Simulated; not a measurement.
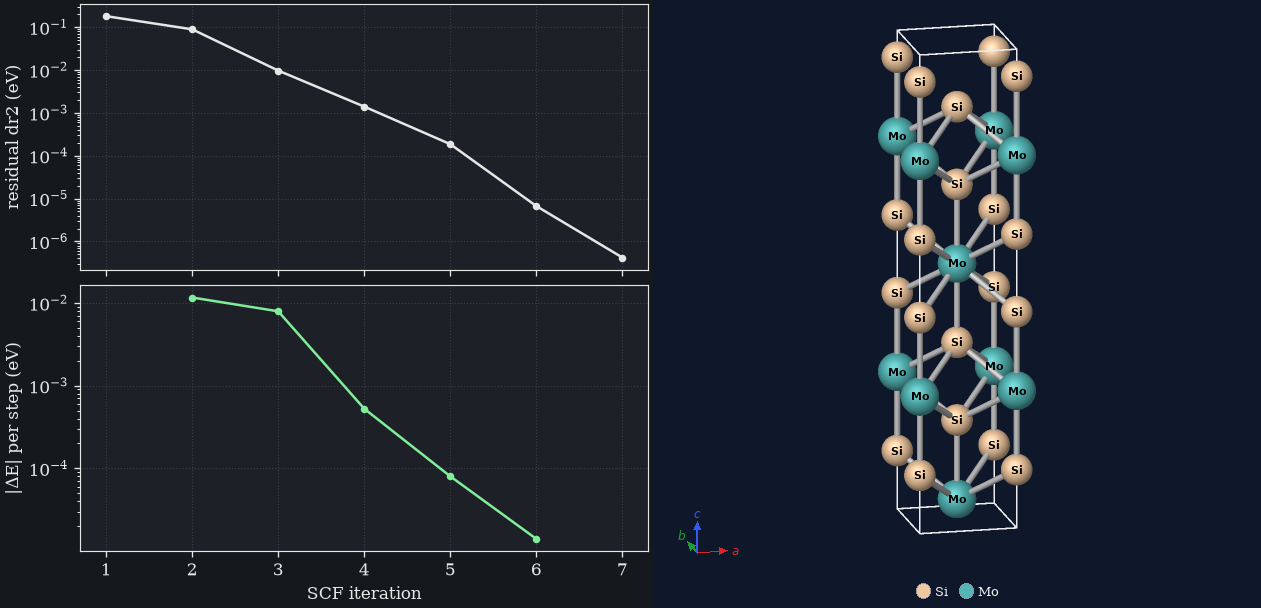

Beside the plot: the structure in its conventional cell.

The plot shows the SCF iterations of a calculation: density residual dr2, step-to-step change of the Harris–Foulkes energy. Energy differences below 3 × 10⁻⁶ eV aren't drawn. The starting density is a sum of atomic densities corrected by a trained network.

Si2Mo (12 atoms in the cell), run with an electronic-structure code.

```
crystal:
  lattice:
    - [-3.1900701689, 0.0, 0.0]
    - [0.0, -3.1900701689, 0.0]
    - [0.0, 0.0, 15.8927680287]
  atoms:
    - { symbol: Si, position: [0.0, 0.0, 0.9436978179] }
    - { symbol: Si, position: [0.5, 0.5, 0.6976304242] }
    - { symbol: Si, position: [0.0, 0.0, 0.4515630305] }
    - { symbol: Si, position: [0.5, 0.5, 0.2054956368] }
    - { symbol: Si, position: [0.0, 0.0, 0.1217739967] }
    - { symbol: Si, position: [0.5, 0.5, 0.8599761778] }
    - { symbol: Si, position: [0.0, 0.0, 0.6139087841] }
    - { symbol: Si, position: [0.5, 0.5, 0.3678413904] }
    - { symbol: Mo, position: [0.5, 0.5, 0.5327359073] }
    - { symbol: Mo, position: [1.0, 1.0, 0.2866685136] }
    - { symbol: Mo, position: [0.5, 0.5, 0.04060112] }
    - { symbol: Mo, position: [1.0, 1.0, 0.778803301] }
  symmetry: { detect: false }
kpoints:
  mp_grid: { grid: [15, 15, 3] }
hamiltonian:
  xc: lda
scf:
  occupations: { method: gaussian, width: 0.15 }
output:
  forces: true
  eigenvalues: true
  stress: true
```

Launched with:
```bash
dft run input.yaml --threads 2 --pin off --max-ram 5120MiB --backend cpu --events-out ev --progress --plain --runs-dir out
```

Question: Did the calculation converge?

Answer: It was still iterating, at step 7, when the time limit ended it. The residual is still falling at the last step (down to 4 × 10⁻⁷).

Question: Read the residual at the first and at the last step drawn.

Answer: It starts near 0.2 and ends near 4 × 10⁻⁷ eV.

Cost: the run behind this (12 atoms in its input) was stopped at its time limit after 2.6 min of wall time on 2 threads of Intel Xeon at 2.7 GHz, with a peak memory of 2 GiB. The host was shared, so the time is rough. The program was a development build.
